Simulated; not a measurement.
## Ti_Al (0) in a 96-atom cell of AlN (P6_3mc)

How does the lattice of AlN (P6_3mc) respond to Ti_Al at charge 0, and which states lie at the filling edge? The model is a cell of 96 host atoms with 1 Al taken out and 1 Ti put in.

Main program and level: unnamed code; plane-wave PAW DFT, PBE; relaxation and single points of a defect supercell.

### 1. The starting structure

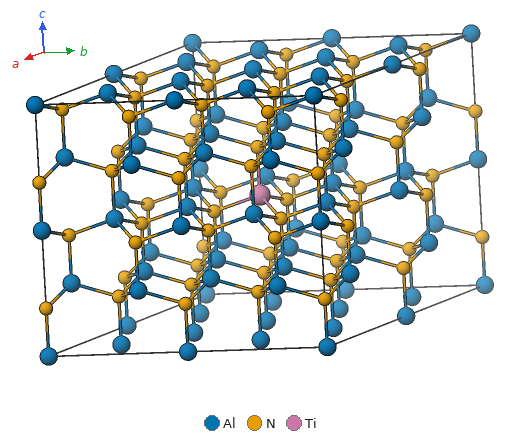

Start, viewed slightly off an axis; aluminium blue, nitrogen orange, titanium pink. Some periodic images of atoms are drawn too.

The cell holds 96 atoms: 47 Al, 48 N and 1 Ti. Its edges and angles: a = 10.844 Å, b = 10.844 Å, c = 10.036 Å, α = 90.0°, β = 90.0°, γ = 120.0°. It derives from AlN (space group P6_3mc). Nearest the centre at fractional (0.667, 0.667, 0.500): Ti77 at 0.00 Å, N82 at 1.90 Å, N84 at 1.90 Å, N83 at 1.90 Å, N92 at 1.91 Å, Al73 at 3.09 Å, Al75 at 3.09 Å, Al74 at 3.09 Å.

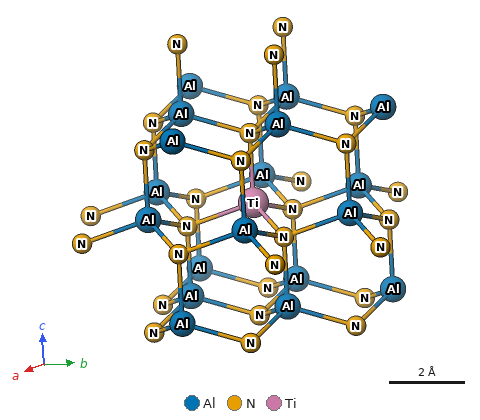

The atoms within 5 Å of the centre.

The host's dielectric constants go in as inputs: (4.48, 4.48, 4.70) for the electrons alone, (8.29, 8.29, 9.84) with the ions, computed on the host (DFPT, PBE).

The cell's shortest repeat is 10.0 Å.

The run is spin-polarised, with the moment locked to 1 μB.

### 2. Relaxing the atoms, PBE

Random displacements of about 0.05 Å break the site symmetry at the start, so that the relaxation can reach a distorted minimum if there is one. Forces are taken at the zone centre alone. The electron count is odd, so at least one spin is unpaired; this run locks the moment at 1 μB.

q0_M1.relax_smeared/input.yaml reads:

```yaml
crystal:
  lattice:
    - [9.39088498, 5.42182997, 0.0]
    - [-9.39088498, 5.42182997, 0.0]
    - [0.0, 0.0, 10.03558267]
  atoms:
    - { symbol: Al, position: [0.0, 0.16666667, 0.25010949] }
    - { symbol: Al, position: [0.16666667, 0.0, 0.25010949] }
    - { symbol: Al, position: [0.33333333, 0.33333333, 0.25010949] }
    - { symbol: Al, position: [0.0, 0.33333333, 0.50010948] }
    - { symbol: Al, position: [0.16666667, 0.16666667, 0.50010948] }
    - { symbol: Al, position: [0.33333333, 0.0, 0.50010948] }
    - { symbol: "N", position: [0.0, 0.33333333, 0.19088552] }
    - { symbol: "N", position: [0.16666667, 0.16666667, 0.19088552] }
    - { symbol: "N", position: [0.33333333, 0.0, 0.19088552] }
    - { symbol: "N", position: [0.0, 0.16666667, 0.44088552] }
    - { symbol: "N", position: [0.16666667, 0.0, 0.44088552] }
    - { symbol: "N", position: [0.33333333, 0.33333333, 0.44088552] }
    - { symbol: Al, position: [0.0, 0.16666667, 0.75010949] }
    - { symbol: Al, position: [0.16666667, 0.0, 0.75010949] }
    - { symbol: Al, position: [0.33333333, 0.33333333, 0.75010949] }
    - { symbol: Al, position: [0.0, 0.33333333, 1.00010948] }
    - { symbol: Al, position: [0.16666667, 0.16666667, 1.00010948] }
    - { symbol: Al, position: [0.33333333, 0.0, 1.00010948] }
    - { symbol: "N", position: [0.0, 0.33333333, 0.69088552] }
    - { symbol: "N", position: [0.16666667, 0.16666667, 0.69088552] }
    - { symbol: "N", position: [0.33333333, 0.0, 0.69088552] }
    - { symbol: "N", position: [0.0, 0.16666667, 0.94088552] }
    - { symbol: "N", position: [0.16666667, 0.0, 0.94088552] }
    - { symbol: "N", position: [0.33333333, 0.33333333, 0.94088552] }
    - { symbol: Al, position: [0.0, 0.66666667, 0.25010949] }
    - { symbol: Al, position: [0.16666667, 0.5, 0.25010949] }
    - { symbol: Al, position: [0.33333333, 0.83333333, 0.25010949] }
    - { symbol: Al, position: [0.0, 0.83333333, 0.50010948] }
    - { symbol: Al, position: [0.16666667, 0.66666667, 0.50010948] }
    - { symbol: Al, position: [0.33333333, 0.5, 0.50010948] }
    - { symbol: "N", position: [0.0, 0.83333333, 0.19088552] }
    - { symbol: "N", position: [0.16666667, 0.66666667, 0.19088552] }
    - { symbol: "N", position: [0.33333333, 0.5, 0.19088552] }
    - { symbol: "N", position: [0.0, 0.66666667, 0.44088552] }
    - { symbol: "N", position: [0.16666667, 0.5, 0.44088552] }
    - { symbol: "N", position: [0.33333333, 0.83333333, 0.44088552] }
    - { symbol: Al, position: [0.0, 0.66666667, 0.75010949] }
    - { symbol: Al, position: [0.16666667, 0.5, 0.75010949] }
    - { symbol: Al, position: [0.33333333, 0.83333333, 0.75010949] }
    - { symbol: Al, position: [0.0, 0.83333333, 1.00010948] }
    - { symbol: Al, position: [0.16666667, 0.66666667, 1.00010948] }
    - { symbol: Al, position: [0.33333333, 0.5, 1.00010948] }
    - { symbol: "N", position: [0.0, 0.83333333, 0.69088552] }
    - { symbol: "N", position: [0.16666667, 0.66666667, 0.69088552] }
    - { symbol: "N", position: [0.33333333, 0.5, 0.69088552] }
    - { symbol: "N", position: [0.0, 0.66666667, 0.94088552] }
    - { symbol: "N", position: [0.16666667, 0.5, 0.94088552] }
    - { symbol: "N", position: [0.33333333, 0.83333333, 0.94088552] }
    - { symbol: Al, position: [0.5, 0.16666667, 0.25010949] }
    - { symbol: Al, position: [0.66666667, 0.0, 0.25010949] }
    - { symbol: Al, position: [0.83333333, 0.33333333, 0.25010949] }
    - { symbol: Al, position: [0.5, 0.33333333, 0.50010948] }
    - { symbol: Al, position: [0.66666667, 0.16666667, 0.50010948] }
    - { symbol: Al, position: [0.83333333, 0.0, 0.50010948] }
    - { symbol: "N", position: [0.5, 0.33333333, 0.19088552] }
    - { symbol: "N", position: [0.66666667, 0.16666667, 0.19088552] }
    - { symbol: "N", position: [0.83333333, 0.0, 0.19088552] }
    - { symbol: "N", position: [0.5, 0.16666667, 0.44088552] }
    - { symbol: "N", position: [0.66666667, 0.0, 0.44088552] }
    - { symbol: "N", position: [0.83333333, 0.33333333, 0.44088552] }
    - { symbol: Al, position: [0.5, 0.16666667, 0.75010949] }
    - { symbol: Al, position: [0.66666667, 0.0, 0.75010949] }
    - { symbol: Al, position: [0.83333333, 0.33333333, 0.75010949] }
    - { symbol: Al, position: [0.5, 0.33333333, 1.00010948] }
    - { symbol: Al, position: [0.66666667, 0.16666667, 1.00010948] }
    - { symbol: Al, position: [0.83333333, 0.0, 1.00010948] }
    - { symbol: "N", position: [0.5, 0.33333333, 0.69088552] }
    - { symbol: "N", position: [0.66666667, 0.16666667, 0.69088552] }
    - { symbol: "N", position: [0.83333333, 0.0, 0.69088552] }
    - { symbol: "N", position: [0.5, 0.16666667, 0.94088552] }
    - { symbol: "N", position: [0.66666667, 0.0, 0.94088552] }
    - { symbol: "N", position: [0.83333333, 0.33333333, 0.94088552] }
    - { symbol: Al, position: [0.5, 0.66666667, 0.25010949] }
    - { symbol: Al, position: [0.66666667, 0.5, 0.25010949] }
    - { symbol: Al, position: [0.83333333, 0.83333333, 0.25010949] }
    - { symbol: Al, position: [0.5, 0.83333333, 0.50010948] }
    - { symbol: Ti, position: [0.66666667, 0.66666667, 0.50010948], spin: 1.0 }
    - { symbol: Al, position: [0.83333333, 0.5, 0.50010948] }
    - { symbol: "N", position: [0.5, 0.83333333, 0.19088552] }
    - { symbol: "N", position: [0.66666667, 0.66666667, 0.19088552] }
    - { symbol: "N", position: [0.83333333, 0.5, 0.19088552] }
    - { symbol: "N", position: [0.5, 0.66666667, 0.44088552] }
    - { symbol: "N", position: [0.66666667, 0.5, 0.44088552] }
    - { symbol: "N", position: [0.83333333, 0.83333333, 0.44088552] }
    - { symbol: Al, position: [0.5, 0.66666667, 0.75010949] }
    - { symbol: Al, position: [0.66666667, 0.5, 0.75010949] }
    - { symbol: Al, position: [0.83333333, 0.83333333, 0.75010949] }
    - { symbol: Al, position: [0.5, 0.83333333, 1.00010948] }
    - { symbol: Al, position: [0.66666667, 0.66666667, 1.00010948] }
    - { symbol: Al, position: [0.83333333, 0.5, 1.00010948] }
    - { symbol: "N", position: [0.5, 0.83333333, 0.69088552] }
    - { symbol: "N", position: [0.66666667, 0.66666667, 0.69088552] }
    - { symbol: "N", position: [0.83333333, 0.5, 0.69088552] }
    - { symbol: "N", position: [0.5, 0.66666667, 0.94088552] }
    - { symbol: "N", position: [0.66666667, 0.5, 0.94088552] }
    - { symbol: "N", position: [0.83333333, 0.83333333, 0.94088552] }
  host:
    repeats: [2, 2, 2]
    atoms:
      - { symbol: Al, position: [0.0, 0.33333333, 0.50021897] }
      - { symbol: Al, position: [0.33333333, 0.0, 0.50021897] }
      # ... 10 more atoms of the perfect host
basis:
  ecutwfc: 420
  xc_grid: 2
hamiltonian:
  xc: pbe
kpoints:
  mp_grid: { grid: [1, 1, 1] }
magnetization:
  spin_polarized: true
  initial_magnetization: 1
  spin_locking: { lock_magnetization: hard }
scf:
  occupations: { method: fermi_dirac, width: 0.01 }
  max_iter: 80
output:
  forces: true
  charged_corrections:
    epsilon: [4.48, 4.48, 4.7]
    static_epsilon: [8.29, 8.29, 9.84]
    defect_position: [0.666667, 0.666667, 0.500109]
relax:
  f_tol: 0.01
  max_steps: 80
  random_displacement: { amplitude: 0.05, seed: 3907 }
checkpoint:
  write: "../q0_M1.relax_smeared.run"
  compress: false
  write_wavefunctions: true
  write_every: 100000
```

On the command line:

```sh
> dft run input.yaml --threads 4 --pin off --max-ram 9420MiB --backend cpu --events-out ev --progress --plain --runs-dir out
```

Numbers of over 12 decimals in the logs are rounded to 6 here.

What it wrote:

```text
[... repeated set-up lines and file paths are left out, and long positions are rounded to six places ...]
Engine: dft, aarch64-unknown-linux-gnu
Pseudopotentials: kind: paw
Pseudopotential: Al, paw, valence charge 3, recommended cutoff 420 eV (normal), Al.paw
Pseudopotential: N, paw, valence charge 5, recommended cutoff 420 eV (normal), N.paw
Pseudopotential: Ti, paw, valence charge 12, recommended cutoff 420 eV (normal), Ti.paw
Functional definition: PBE
  parameter kappa = 0.804
  parameter beta = 0.066725
  exchange = pbe_x(kappa = kappa, mu = beta*pi^2/3)
  correlation = pbe_c(beta = beta)
Crystal: 96 atoms, lattice volume = 1021.939 Å³
Basis set: ecut = 420 eV, 20001 PW (Γ), exchange–correlation on 150×150×144 points (8 copies of the dense FFT grid, shifted against one another)
Bands: 293, of which v1, the nominal top of the filled ones, is band 197 counted from 1 (196 counted from 0)
Symmetry: 1 space group operations
k-points: 1
Non-local potential: Al, projectors of the file, l = 0: 2, l = 1: 2, l = 2: 1
Non-local potential: N, projectors of the file, l = 0: 2, l = 1: 2, l = 2: 1
Non-local potential: Ti, projectors of the file, l = 0: 3, l = 1: 2, l = 2: 3, l = 3: 1
PAW form: soft (Blöchl's): semilocal exchange-correlation on the pseudo side does not see the compensation charge
PAW one-centre angular grid: Al, 110 points (default); XC on 64 Gauss nodes
PAW one-centre angular grid: N, 110 points (default); XC on 64 Gauss nodes
PAW one-centre angular grid: Ti, 590 points (default); XC on 64 Gauss nodes
Initial density: superposition of atomic densities (chi_scale 0.1, normalization cell, long waves kept (reshape's long-wave potential 0.24 eV rms))
Starting moments: Σ|m| = 1 μB on 1 of 96 sites
Initial wavefunctions: pseudopotential atomic-orbital guess
Functional: x = pbe(κ = 0.804, μ = 0.219515), c = pbe(β = 0.066725)
SCF iter   1: F=—  HF=-46391.919886 eV  |F-HF|=—  |Δ(HF+E_count)|=         —  Δρ=6.82e-2 (↑6.82e-2 ↓6.81e-2)  dr2=2.43e2  dr2_m=1.13e-1  M=1.000 μB ∫|m|=1.132 μB  β_m=0.30  ethr=3.10e-3  ⟨swp⟩=6.0  Hψ=2402  notcnv=0  defer=112
preconditioner: auto → Resta (q_TF=auto, 2.327 Å⁻¹)  ε∞=3.8  [insulator: Δε(μ)=0.030 eV  Ē_g=13.733 eV  σ=0.010 eV  W_gap=0.64  n_scr=216 (ndim 8)  ℏωp=22.8 eV  f_vac=0.000  D(μ)=29.69/eV (n_scr^D=198)  ε∞_Penn≈3.8]
spin=Collinear: Resta preconditioning applied to the charge; magnetization (m = ρ↑ − ρ↓) channel mixes plain (no charge-response kernel on spin).
SCF iter   2: F=—  HF=-46337.134201 eV  |F-HF|=—  |Δ(HF+E_count)|=    5.48e1  Δρ=3.30e-2 (↑3.30e-2 ↓3.29e-2)  dr2=5.85e1  dr2_m=8.51e-2  M=1.000 μB ∫|m|=1.092 μB  β_m=0.43  ethr=3.10e-3  ⟨swp⟩=3.0  Hψ=1088  notcnv=0  defer=182
SCF iter   3: F=—  HF=-46322.065327 eV  |F-HF|=—  |Δ(HF+E_count)|=    1.51e1  Δρ=1.44e-2 (↑1.44e-2 ↓1.41e-2)  dr2=4.46e0  dr2_m=8.69e-2  M=1.000 μB ∫|m|=1.105 μB  β_m=0.65  ethr=3.10e-3  ⟨swp⟩=3.5  Hψ=1269  notcnv=0  defer=182
SCF iter   4: F=—  HF=-46321.979680 eV  |F-HF|=—  |Δ(HF+E_count)|=   8.56e-2  Δρ=7.65e-3 (↑7.65e-3 ↓4.85e-3)  dr2=1.92e0  dr2_m=7.44e-2  M=1.000 μB ∫|m|=1.135 μB  β_m=0.56  ethr=1.13e-3  ⟨swp⟩=3.5  Hψ=1286  notcnv=0  defer=176
SCF iter   5: F=—  HF=-46321.820176 eV  |F-HF|=—  |Δ(HF+E_count)|=   1.60e-1  Δρ=1.15e-2 (↑1.15e-2 ↓1.61e-3)  dr2=3.15e0  dr2_m=2.66e-1  M=1.000 μB ∫|m|=1.098 μB  β_m=0.37  ethr=4.89e-4  ⟨swp⟩=3.0  Hψ=1165  notcnv=0  defer=178
SCF iter   6: F=—  HF=-46321.735769 eV  |F-HF|=—  |Δ(HF+E_count)|=   8.44e-2  Δρ=4.29e-3 (↑4.29e-3 ↓8.97e-4)  dr2=3.95e-1  dr2_m=4.37e-2  M=1.000 μB ∫|m|=1.126 μB  β_m=0.39  ethr=4.89e-4  ⟨swp⟩=2.5  Hψ=551  notcnv=0  defer=178
SCF iter   7: F=—  HF=-46321.738113 eV  |F-HF|=—  |Δ(HF+E_count)|=   2.34e-3  Δρ=3.69e-3 (↑3.69e-3 ↓5.45e-4)  dr2=2.91e-1  dr2_m=3.19e-2  M=1.000 μB ∫|m|=1.118 μB  β_m=0.69  ethr=1.00e-4  ⟨swp⟩=2.0  Hψ=414  notcnv=0  defer=178
SCF iter   8: F=—  HF=-46321.737136 eV  |F-HF|=—  |Δ(HF+E_count)|=   9.78e-4  Δρ=8.39e-4 (↑8.39e-4 ↓1.90e-4)  dr2=1.61e-2  dr2_m=1.44e-3  M=1.000 μB ∫|m|=1.082 μB  β_m=0.70  ethr=7.39e-5  ⟨swp⟩=3.0  Hψ=430  notcnv=0  defer=178
SCF iter   9: F=—  HF=-46321.737831 eV  |F-HF|=—  |Δ(HF+E_count)|=   6.96e-4  Δρ=4.85e-4 (↑4.85e-4 ↓7.81e-5)  dr2=5.38e-3  dr2_m=5.00e-4  M=1.000 μB ∫|m|=1.083 μB  β_m=0.77  ethr=4.11e-6  ⟨swp⟩=2.0  Hψ=415  notcnv=0  defer=178
SCF iter  10: F=—  HF=-46321.738069 eV  |F-HF|=—  |Δ(HF+E_count)|=   2.37e-4  Δρ=6.51e-4 (↑6.51e-4 ↓2.26e-5)  dr2=8.55e-3  dr2_m=1.01e-3  M=1.000 μB ∫|m|=1.087 μB  β_m=0.89  ethr=1.37e-6  ⟨swp⟩=2.0  Hψ=614  notcnv=0  defer=178
SCF iter  11: F=—  HF=-46321.738011 eV  |F-HF|=—  |Δ(HF+E_count)|=   5.79e-5  Δρ=1.30e-4 (↑1.30e-4 ↓6.16e-5)  dr2=5.27e-4  dr2_m=1.90e-5  M=1.000 μB ∫|m|=1.086 μB  β_m=0.77  ethr=1.37e-6  ⟨swp⟩=2.0  Hψ=809  notcnv=0  defer=178
SCF iter  12: F=—  HF=-46321.739123 eV  |F-HF|=—  |Δ(HF+E_count)|=   1.11e-3  Δρ=5.09e-4 (↑5.09e-4 ↓1.68e-5)  dr2=5.39e-3  dr2_m=6.20e-4  M=1.000 μB ∫|m|=1.084 μB  β_m=0.77  ethr=1.34e-7  ⟨swp⟩=2.0  Hψ=983  notcnv=0  defer=178
SCF iter  13: F=—  HF=-46321.739061 eV  |F-HF|=—  |Δ(HF+E_count)|=   6.17e-5  Δρ=1.65e-4 (↑1.65e-4 ↓1.11e-5)  dr2=5.76e-4  dr2_m=6.35e-5  M=1.000 μB ∫|m|=1.085 μB  β_m=0.78  ethr=1.34e-7  ⟨swp⟩=1.5  Hψ=409  notcnv=0  defer=178
[...]
SCF 1 converged in 16 iterations: F = -46321.739054 eV  dr2 = 2.45e-7
  greatest PAW one-centre occupation: 0.999 electrons in one spin orbital (limit 2), on the Ti atom at site 76 (counted from 0), in its partial waves of l = 0
relax step   1: F+E_penalty+E_count = -46321.73905363 eV  Δ(F+E_penalty+E_count) = +0.000e0 eV  max|allowed force component| = 2.820e0 eV/Å  Δτ_max = 0.0000 Å  (16 SCF iters, dr2 threshold 2.50e-6 eV, accepted)
[...]
relax step   2: F+E_penalty+E_count = -46323.46346093 eV  Δ(F+E_penalty+E_count) = -1.724e0 eV  max|allowed force component| = 1.686e0 eV/Å  Δτ_max = 0.0735 Å  (8 SCF iters, dr2 threshold 1.00e-4 eV, accepted)
relax step   3: F+E_penalty+E_count = -46324.28447859 eV  Δ(F+E_penalty+E_count) = -8.210e-1 eV  max|allowed force component| = 6.846e-1 eV/Å  Δτ_max = 0.0947 Å  (7 SCF iters, dr2 threshold 1.00e-4 eV, accepted)
relax step   4: F+E_penalty+E_count = -46324.26675189 eV  Δ(F+E_penalty+E_count) = +1.773e-2 eV  max|allowed force component| = 1.037e0 eV/Å  Δτ_max = 0.1114 Å  (9 SCF iters, dr2 threshold 7.73e-5 eV, rejected (line search))
relax step   5: F+E_penalty+E_count = -46324.35387992 eV  Δ(F+E_penalty+E_count) = -6.940e-2 eV  max|allowed force component| = 1.487e-1 eV/Å  Δτ_max = 0.0543 Å  (11 SCF iters, accepted)
relax step   6: F+E_penalty+E_count = -46324.35731417 eV  Δ(F+E_penalty+E_count) = -3.434e-3 eV  max|allowed force component| = 6.852e-2 eV/Å  Δτ_max = 0.0189 Å  (7 SCF iters, dr2 threshold 1.38e-6 eV, accepted)
relax step   7: F+E_penalty+E_count = -46324.35599418 eV  Δ(F+E_penalty+E_count) = +1.320e-3 eV  max|allowed force component| = 1.692e-1 eV/Å  Δτ_max = 0.0200 Å  (9 SCF iters, dr2 threshold 2.93e-7 eV, rejected (line search))
relax step   8: F+E_penalty+E_count = -46324.35810282 eV  Δ(F+E_penalty+E_count) = -7.887e-4 eV  max|allowed force component| = 1.154e-2 eV/Å  Δτ_max = 0.0080 Å  (9 SCF iters, accepted)
[...]
relax step   9: F+E_penalty+E_count = -46324.35813462 eV  Δ(F+E_penalty+E_count) = -3.180e-5 eV  max|allowed force component| = 6.757e-3 eV/Å  Δτ_max = 0.0013 Å  (7 SCF iters, accepted)
NSCF: frozen V_eff on 1 k-points
the band table was solved once a step of the walk had ended and its energy, with any forces and stress, was formed, with the checks that follow a solve (2629 applications of the Hamiltonian). They found nothing against the state; [...]
SCF converged after 7 iterations
Stability checked in part: among states of this total moment the steps that led to this state did not find it unstable. No probe was made; neither looks for a lower state of another moment (fixed_total_moment; see scf.lower_state_search)
Magnetization: 1.0000 μB (197.0000 up, 196.0000 down)
Absolute magnetization: 1.1271 μB (∫|ρ↑−ρ↓|, with the PAW one-centre terms)
Spin contamination: 0.0030 ħ² per cell (⟨S²⟩ above its minimum at these occupations)
Per-site moments (μB) at R_I (Å): [(0.000114656, 0.783556), (5.108795053413764e-5, 0.783576), (9.933697723947322e-5, 0.783792), [... 93 left out ...]
Free energy (F): -46324.358135 eV
Harris-Foulkes:  -46324.358135 eV  (|F-HF|=7.13e-9)
Internal energy: -46324.358134 eV  (E = F + TS)
E sigma→0 (E₀):  -46324.358134 eV
Entropy (-TS):   -0.000001 eV (-0.000 meV/atom)
Fermi energy:    10.625746 (↑ 10.625746, ↓ 9.068890) eV
--- Per-component energies (eV) ---
  E_band       = 489.381448
  E_kinetic    = 7872.117225
  E_local      = -12290.264053  (includes V_loc(G=0)·N_el)
  E_nonlocal   = 2651.049130
  E_hartree    = 4399.477341
  E_xc         = -4936.586019
  E_vxc        = -5263.234873  (∫ρ·V_xc dr)
  E_paw        = -29143.300026  (= ΣΔE_a)
  E_vpaw       = -1279.245340  (= ΣTr[D̂ρ^β])
  E_aug_tail   = 0.004835  (compensation charges beyond the density's cutoff)
  E_ewald      = -14876.856567
  E_smearing   = -0.000001  (= −TS)
  E_closure    = -0.000000  (closes the sum)
  Σ components = -46324.358135   (vs F -46324.358135, Δ=0.00e0)
--- Forces (eV/Å), atoms counted from 1 ---
  atom   1  Al     0.00013976    -0.00024620     0.00022416
  atom   2  Al     0.00022827     0.00031469     0.00047693
  [... 70 atoms left out ...]
  atom  73  Al    -0.00074210    -0.00085541     0.00005290
  atom  74  Al     0.00041733    -0.00056685    -0.00241077
  atom  75  Al     0.00016246     0.00092471     0.00033903
  [... 1 atom left out ...]
  atom  77  Ti     0.00675700    -0.00257969    -0.00117178
  [... 4 atoms left out ...]
  atom  82  N     -0.00273780     0.00143988    -0.00058194
  atom  83  N     -0.00422615     0.00221844     0.00210742
  atom  84  N     -0.00257347     0.00050517    -0.00026565
  atom  85  Al     0.00055655    -0.00061108    -0.00141328
  [... 1 atom left out ...]
  atom  87  Al     0.00077423     0.00040041    -0.00019755
  [... 4 atoms left out ...]
  atom  92  N      0.00046663    -0.00021118     0.00095751
  [... 4 atoms left out ...]
  max |Σ_I F_I| component: 7.93e-4 eV/Å
--- Band table (eV) ---
  k-point 0 ↑: bands = ["-47.7328", "-24.2773", "-24.0212", "-24.0017", [... 285 left out ...] "17.1049", "17.2105", "17.2167", "17.2647"]
  k-point 0 ↓: bands = ["-47.0149", "-24.0424", "-23.0705", "-23.0382", [... 285 left out ...] "17.1190", "17.2222", "17.2257", "17.2704"]
--- Relaxed structure (9 steps of the walk, 7 accepted, 0 SCFs on fresh bases) ---
  F+E_penalty+E_count = -46324.35813462 eV   max|allowed force component| = 6.757e-3 eV/Å
  atoms:
    - { symbol: Al, position: [-1.566126295901582e-5, 0.166843, 0.250093] }
    - { symbol: Al, position: [0.166917, -3.10829469425955e-5, 0.250046] }
    [... 70 atoms left out ...]
    - { symbol: Al, position: [0.496898, 0.666382, 0.247879] }
    - { symbol: Al, position: [0.666506, 0.496824, 0.248043] }
    - { symbol: Al, position: [0.836083, 0.835954, 0.247995] }
    [... 1 atom left out ...]
    - { symbol: Ti, position: [0.662958, 0.666622, 0.489241] }
    [... 4 atoms left out ...]
    - { symbol: N, position: [0.488350, 0.666284, 0.438920] }
    - { symbol: N, position: [0.668203, 0.490566, 0.437311] }
    - { symbol: N, position: [0.844132, 0.842212, 0.437352] }
    - { symbol: Al, position: [0.498703, 0.666431, 0.752019] }
    [... 1 atom left out ...]
    - { symbol: Al, position: [0.832038, 0.833043, 0.750437] }
    [... 4 atoms left out ...]
    - { symbol: N, position: [0.664663, 0.666467, 0.695925] }
    [... 4 atoms left out ...]
```

The job ended after 2.7 min (4 threads of Arm Neoverse V1, shared host; peak memory 2 GiB; 11 min of CPU time).

(Continued in part 2 of 3.)

[Logs are printed without paths, hosts, clocks, repeated set-up lines and the standing remarks that a program may print on its own settings, such as how far it seeks lower states.]

[Hosts, paths, dates, database ids (printed as entryN), source tags and the programs' standing remarks are cut or masked in the printed files.]

[A defect's name tells the site on which it was built; relaxed atoms can leave that site.]

[For some hosts the program warned that the k-mesh of the response run may be too coarse for force constants and the static dielectric constant; such warnings are not shown here.]
